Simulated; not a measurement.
# Bands of ScF₃ along high-symmetry lines

ScF₃ in the cubic space group Pm3̄m, with a = 3.970 Å. These bands were calculated with the LDA functional (a plane-wave cutoff of 1143 eV and 6 × 6 × 6 k-points). Dots are the computed points. Zero is the top of the valence band.

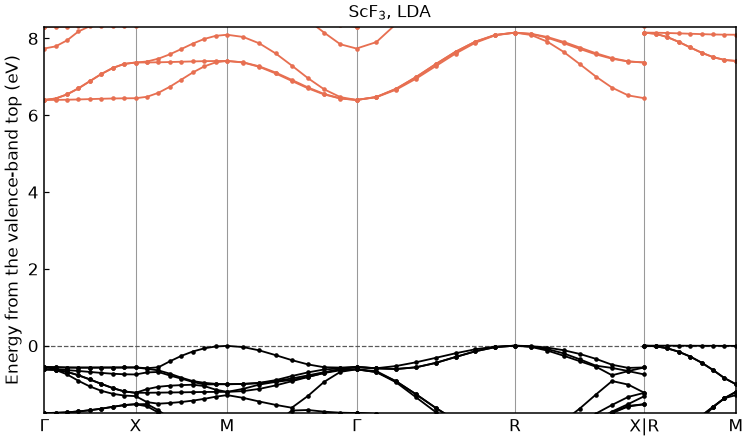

Along this path the valence-band top lies at R and the conduction-band bottom at Γ. The gap between them is 6.40 eV and indirect; the smallest vertical gap is 6.95 eV, at Γ. Another maximum, at M, lies only 5 meV lower. Gaps from LDA tend to fall short of measured ones, often by a third or more.

Measured cost of the runs behind these results (LDA, ScF3, 4 atoms, k-mesh 6×6×6, cutoff 1142.9 eV), all on 4 threads of Intel Xeon Platinum 8559C (Emerald Rapids), shared host:

| run | dense mesh | wall time |
| --- | --- | --- |
| SCF | – | 1.3 s |
| SCF, dense-mesh levels and bands, from a saved state | 14×14×14 | 5.5 s |
